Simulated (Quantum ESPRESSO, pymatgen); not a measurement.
# Lattice constants of PbSe: measured and computed

Clausthalite (PbSe) (space group Fm3̄m, No. 225), with a = 6.121 Å, as measured (doi:10.1107/S0108270187091509). The cell and the atoms were relaxed at zero pressure with three functionals in Quantum ESPRESSO.

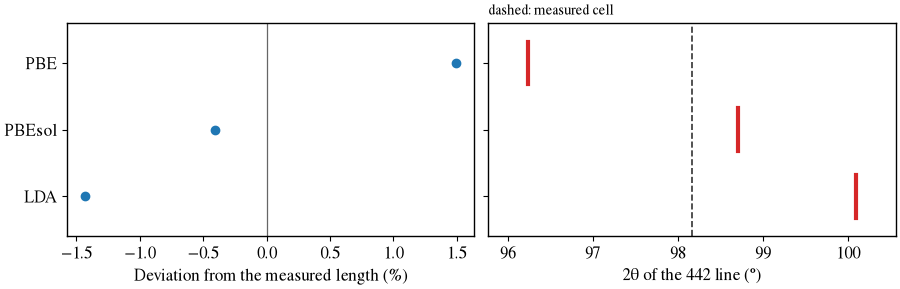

PBEsol comes closest to the measured volume (−1.2 %); LDA gives the smallest cell (−4.2 %) and PBE the largest (+4.5 %). LDA, PBEsol and PBE follow in their usual order: LDA binds most strongly, PBE least. In a powder pattern that matters: with Cu Kα radiation (1.5418 Å) the (442) line stands at 98.16° for the measured cell and between 96.24° and 100.10° for the computed ones, a smaller cell giving the larger angle. The computed cells leave out thermal expansion and zero-point motion, which usually make a real cell slightly larger; it was measured at 298 K.

| functional | a (Å) | volume (%) |
| --- | --- | --- |
| measured | 6.121 |  |
| LDA | 6.034 | −4.2 |
| PBEsol | 6.096 | −1.2 |
| PBE | 6.213 | +4.5 |

Run times and hardware (PbSe), on shared hosts:

| program | run | level | atoms | k-mesh | cutoff | hardware | wall time |
| --- | --- | --- | --- | --- | --- | --- | --- |
| pymatgen | X-ray powder pattern | – | – | – | – | 4 threads of Arm Neoverse V1 | 2 s |
| Quantum ESPRESSO's pw.x | cell relaxation | PBE | 2 | 8×8×8 | 544.2 eV | 4 MPI ranks of Arm Neoverse V1 | 26 s |
| Quantum ESPRESSO's pw.x | cell relaxation | PBEsol | 2 | 8×8×8 | 544.2 eV | 4 MPI ranks of Arm Neoverse V1 | 22 s |
| Quantum ESPRESSO's pw.x | cell relaxation | LDA | 2 | 8×8×8 | 544.2 eV | 4 MPI ranks of Arm Neoverse V1 | 24 s |

[This study's Quantum ESPRESSO runs used version 7.5.]
